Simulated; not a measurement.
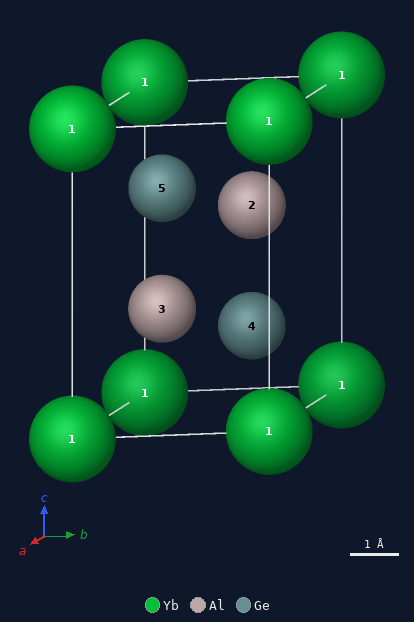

The input geometry (spheres-only view of the cell of the calculation, seen slightly off an axis; atoms are numbered from 1 in the order of the input).

# Run report: YbAl₂Ge₂, single-point calculation

- system: YbAl₂Ge₂ (5 atoms in the cell)
- method: DFT, PBEsol, plane waves, PAW, no spin polarisation

The structure derives from an entry of the Crystallography Open Database. Figures and captions count atoms from 1; the log counts them from 0 in places.

## Input file
```yaml
crystal:
  lattice:
    - [4.17696025, 2.9e-09, 0.0]
    - [-2.0884801275, 3.6173536857, 0.0]
    - [0.0, 0.0, 6.7169528416]
  atoms:
    - { symbol: Yb, position: [0.0, 0.0, 0.0] }
    - { symbol: Al, position: [0.3333333333, 0.6666666667, 0.6379453667] }
    - { symbol: Al, position: [0.6666666667, 0.3333333333, 0.3620546333] }
    - { symbol: Ge, position: [0.3333333333, 0.6666666667, 0.2494969511] }
    - { symbol: Ge, position: [0.6666666667, 0.3333333333, 0.7505030489] }
basis:
  ecutwfc: 420
kpoints:
  mp_grid: { grid: [14, 14, 9] }
hamiltonian:
  xc: pbesol
scf:
  occupations: { method: gaussian, width: 0.05 }
output:
  forces: true
  eigenvalues: true
  stress: true
```

Machine: 8 threads of Arm Neoverse V1, 24 GiB of memory available, shared host.

Command:
```bash
dft run input.yaml --threads 8 --pin off --max-ram 14336MiB --backend cpu --events-out ev --progress --plain --runs-dir out
```

## The program's output
```
Engine: dft, aarch64-unknown-linux-gnu
Pseudopotentials: kind: paw
Pseudopotential: Yb, paw, valence charge 24, recommended cutoff 420 eV (normal), Yb.paw
Pseudopotential: Al, paw, valence charge 3, recommended cutoff 420 eV (normal), Al.paw
Pseudopotential: Ge, paw, valence charge 14, recommended cutoff 420 eV (normal), Ge.paw
Functional definition: PBEsol
  exchange = pbesol_x
  correlation = pbesol_c
Crystal: 5 atoms, lattice volume = 101.490 Å³
Basis set: ecut = 420 eV, 1985 PW (Γ), exchange–correlation on 60×60×90 points (8 copies of the dense FFT grid, shifted against one another)
Bands: 35, of which v1, the nominal top of the filled ones, is band 29 counted from 1 (28 counted from 0)
Symmetry: 12 space group operations
Space group: P-3m1 (ITA 164), of the structure as read, at distance tolerance 4.7e-5 Å
k-points: 184 of 1764
Non-local potential: Yb, projectors of the file, l = 0: 3, l = 1: 2, l = 2: 2, l = 3: 3
Non-local potential: Al, projectors of the file, l = 0: 2, l = 1: 2, l = 2: 1
Non-local potential: Ge, projectors of the file, l = 0: 2, l = 1: 2, l = 2: 3, l = 3: 1
PAW form: soft (Blöchl's): semilocal exchange-correlation on the pseudo side does not see the compensation charge
PAW frozen core: Yb, regenerated for the run's functional, and the local potential with it (the file was generated under x = pbe(κ = 0.804, μ = 0.2195149727645171), c = pbe(β = 0.06672455060314922))
PAW frozen core: Al, regenerated for the run's functional, and the local potential with it (the file was generated under x = pbe(κ = 0.804, μ = 0.2195149727645171), c = pbe(β = 0.06672455060314922))
PAW frozen core: Ge, regenerated for the run's functional, and the local potential with it (the file was generated under x = pbe(κ = 0.804, μ = 0.2195149727645171), c = pbe(β = 0.06672455060314922))
PAW one-centre angular grid: Yb, 590 points (default); XC on 64 Gauss nodes
PAW one-centre angular grid: Al, 110 points (default); XC on 64 Gauss nodes
PAW one-centre angular grid: Ge, 590 points (default); XC on 64 Gauss nodes
Initial density: superposition of atomic densities (neutral atoms: chi_scale 0, normalization atom), corrected by the library's trained network
Initial wavefunctions: pseudopotential atomic-orbital guess
Functional: x = pbesol(κ = 0.804, μ = 0.12345679012345678), c = pbesol(β = 0.046)
SCF iter   1: F=—  HF=-23234.769212 eV  |F-HF|=—  |Δ(HF+E_count)|=         —  Δρ=8.47e-3  dr2=1.05e-1  ethr=1.77e-3  ⟨swp⟩=7.6  Hψ=29398  notcnv=0  defer=1
preconditioner: auto → Kerker (q_TF=auto, 2.485 Å⁻¹)  [metal: Δε(μ)=0.004 eV  Ē_g=15.167 eV  σ=0.050 eV  W_gap=0.05  n_scr=22 (ndim 8)  ℏωp=27.6 eV  f_vac=0.005  D(μ)=1.29/eV (n_scr^D=2)]
SCF iter   2: F=—  HF=-23234.761874 eV  |F-HF|=—  |Δ(HF+E_count)|=   7.34e-3  Δρ=2.88e-3  dr2=1.89e-2  ethr=1.81e-4  ⟨swp⟩=2.2  Hψ=12665  notcnv=0  defer=105
SCF iter   3: F=—  HF=-23234.759541 eV  |F-HF|=—  |Δ(HF+E_count)|=   2.33e-3  Δρ=9.08e-4  dr2=3.40e-3  ethr=3.25e-5  ⟨swp⟩=1.5  Hψ=7146  notcnv=0  defer=105
SCF iter   4: F=—  HF=-23234.759242 eV  |F-HF|=—  |Δ(HF+E_count)|=   2.99e-4  Δρ=3.38e-4  dr2=1.74e-4  ethr=5.86e-6  ⟨swp⟩=2.0  Hψ=8337  notcnv=0  defer=105
SCF iter   5: F=—  HF=-23234.759254 eV  |F-HF|=—  |Δ(HF+E_count)|=   1.17e-5  Δρ=1.74e-4  dr2=4.84e-5  ethr=2.99e-7  ⟨swp⟩=2.2  Hψ=10312  notcnv=0  defer=105
SCF iter   6: F=—  HF=-23234.759225 eV  |F-HF|=—  |Δ(HF+E_count)|=   2.88e-5  Δρ=6.95e-5  dr2=8.44e-6  ethr=8.34e-8  ⟨swp⟩=2.0  Hψ=10435  notcnv=0  defer=108
SCF iter   7: F=—  HF=-23234.759227 eV  |F-HF|=—  |Δ(HF+E_count)|=   1.63e-6  Δρ=2.54e-5  dr2=1.07e-6  ethr=1.46e-8  ⟨swp⟩=2.3  Hψ=11612  notcnv=0  defer=110
SCF iter   8: F=—  HF=-23234.759227 eV  |F-HF|=—  |Δ(HF+E_count)|=   2.45e-7  Δρ=8.17e-6  dr2=8.25e-8  ethr=1.72e-10  ⟨swp⟩=10.1  Hψ=42882  notcnv=0
SCF iter   9: F=-23234.759227 eV  HF=-23234.759227 eV  |F-HF|=8.99e-9  |Δ(HF+E_count)|=   4.82e-9  Δρ=2.52e-6  dr2=1.54e-8  ethr=1.42e-10  ⟨swp⟩=5.5  Hψ=29001  notcnv=0
SCF 1 converged in 9 iterations: F = -23234.759227 eV  dr2 = 1.54e-8
  greatest PAW one-centre occupation: 0.998 electrons in one spin orbital (limit 2), on the Ge atom at site 4 (counted from 0), in its partial waves of l = 2
```

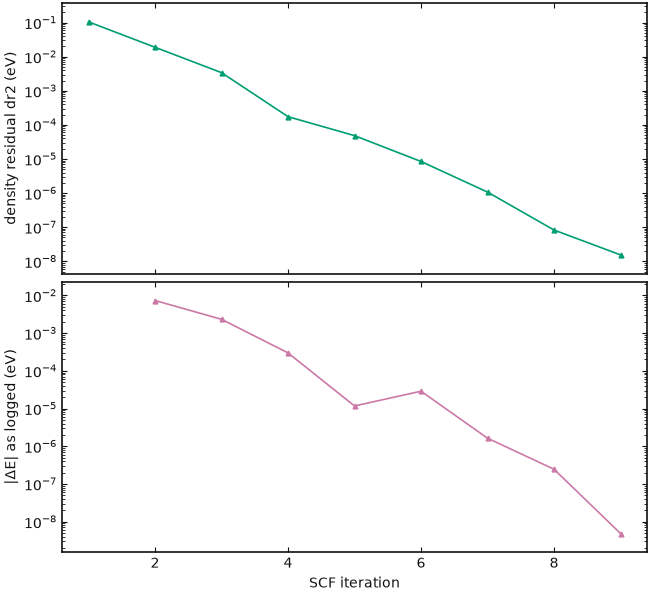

Convergence of the self-consistent field: density residual dr2 and size of the energy change against the SCF iteration. The residual falls at every step.

```
SCF converged after 9 iterations
Free energy (F): -23234.759227 eV
Harris-Foulkes:  -23234.759227 eV  (|F-HF|=8.99e-9)
Internal energy: -23234.757173 eV  (E = F + TS)
E sigma→0 (E₀):  -23234.758200 eV
Entropy (-TS):   -0.002054 eV (-0.411 meV/atom)
Fermi energy:    10.213746 eV
--- Per-component energies (eV) ---
  E_band       = -215.765715
  E_kinetic    = 631.037779
  E_local      = -12230.397046  (includes V_loc(G=0)·N_el)
  E_nonlocal   = 1408.904600
  E_hartree    = 5442.113375
  E_xc         = -394.601513
  E_vxc        = -395.623301  (∫ρ·V_xc dr)
  E_paw        = -12100.841037  (= ΣΔE_a)
  E_vpaw       = -513.925212  (= ΣTr[D̂ρ^β])
  E_aug_tail   = 0.000663  (compensation charges beyond the density's cutoff)
  E_ewald      = -5993.977338
  E_core_change = 3.003345  (= ΣΔE_core)
  E_smearing   = -0.002054  (= −TS)
  E_closure    = -0.000000  (closes the sum)
  Σ components = -23234.759227   (vs F -23234.759227, Δ=0.00e0)
--- Forces (eV/Å), atoms counted from 1 ---
  atom   1  Yb     0.00000000    -0.00000000     0.00000000
  atom   2  Al    -0.00000000    -0.00000000     0.00183381
  atom   3  Al     0.00000000     0.00000000    -0.00183381
  atom   4  Ge    -0.00000000    -0.00000000    -0.00146704
  atom   5  Ge     0.00000000     0.00000000     0.00146704
  max |Σ_I F_I| component: 1.39e-17 eV/Å
--- Stress (GPa, compression-positive) ---
       -0.080935       0.000000      -0.000000
        0.000000      -0.080935      -0.000000
       -0.000000      -0.000000       0.126331
  P = ⅓ Tr σ = -0.0118 GPa (-0.118 kbar)
--- Band table (eV; the first three rows and the last of 184) ---
  k-point 0: bands = ["-41.1025", "-13.9532", "-13.9532", "-13.9055", "-13.9055", "-13.9043", "-13.8931", "-13.8772", "-13.8772", "-13.8754", "-13.8754", "-13.5189", "-13.3712", "-13.3712", "-1.2001", "1.0274", "4.3844", "8.3370", "8.3370", "9.5603", "9.5603", "9.5805", "9.7981", "9.8946", "9.8946", "9.9687", "10.2252", "10.6837", "10.6837", "11.3340", "11.8301", "12.1062", "12.1062", "12.3579", "12.9413"]
  k-point 1: bands = ["-41.1025", "-13.9535", "-13.9535", "-13.9052", "-13.9052", "-13.9043", "-13.8931", "-13.8773", "-13.8773", "-13.8754", "-13.8754", "-13.5190", "-13.3712", "-13.3712", "-1.1650", "0.9159", "4.5617", "8.3690", "8.3690", "9.5388", "9.5388", "9.5465", "9.7612", "9.8956", "9.8956", "9.9687", "10.1601", "10.5618", "10.5618", "10.8285", "11.9881", "12.1099", "12.1099", "12.8023", "12.8023"]
  k-point 2: bands = ["-41.1025", "-13.9542", "-13.9542", "-13.9045", "-13.9045", "-13.9042", "-13.8930", "-13.8773", "-13.8773", "-13.8753", "-13.8753", "-13.5194", "-13.3713", "-13.3713", "-1.0639", "0.6453", "5.0308", "8.4631", "8.4631", "9.1472", "9.4624", "9.4624", "9.7266", "9.8978", "9.8978", "9.9687", "10.0159", "10.3265", "10.3265", "10.5024", "11.9612", "11.9712", "11.9712", "13.0968", "13.0968"]
  k-point 183: bands = ["-41.1002", "-13.9584", "-13.9358", "-13.9274", "-13.9015", "-13.8899", "-13.8897", "-13.8812", "-13.8800", "-13.8759", "-13.8752", "-13.4742", "-13.4497", "-13.4471", "1.0920", "1.3242", "4.3765", "4.4959", "5.9132", "6.6349", "8.1933", "8.4825", "9.8688", "9.8737", "9.9006", "9.9173", "9.9318", "9.9496", "9.9558", "11.5303", "11.6221", "13.3473", "13.8216", "14.3100", "14.9402"]
```

## Results in brief

```tsv
quantity	value
outcome	converged
space group (tolerance 0.01 Å)	P-3m1 (164)
electrons treated	58
free energy	−23234.7592 eV
Fermi energy	10.214 eV
gap on the k-point mesh	none (metallic)
pressure	−0.01 GPa
largest force (length of the vector)	0.002 eV/Å
wall time	7.3 s (CPU time 54 s)
peak memory	0.83 GiB
```

Settings chosen away from the usual ones: kpoints.mp_grid.grid set to [14, 14, 9] (from [9, 9, 6]).
